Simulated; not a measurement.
# Structure of PtSb₂

Geversite (PtSb₂) in the cubic space group Pa3̄, with a = 6.553 Å. The picture shows the structure after relaxing cell and atoms with PBE.

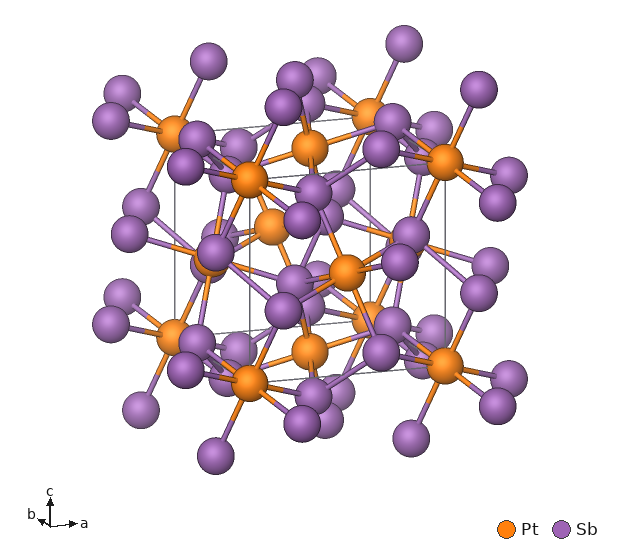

Thin lines mark the conventional cell. Atoms beyond the cell are drawn where they complete the neighbours of those inside.

## Exercises

1. By how many Sb atoms is Pt surrounded, and in which shape?
2. And seen from Sb: to which atoms is it bound?

## Answers

1. Six Sb, at the corners of an octahedron, 2.72 Å away.
2. To three Pt and one Sb.

The relaxed cell's volume is 5.3 % larger than the measured one.

Cost of the run (cell relaxation, PBE, Sb2Pt, 12 atoms, k-mesh 5×5×5, cutoff 420 eV): 29 s of wall time on 4 threads of Arm Neoverse V1, shared host.
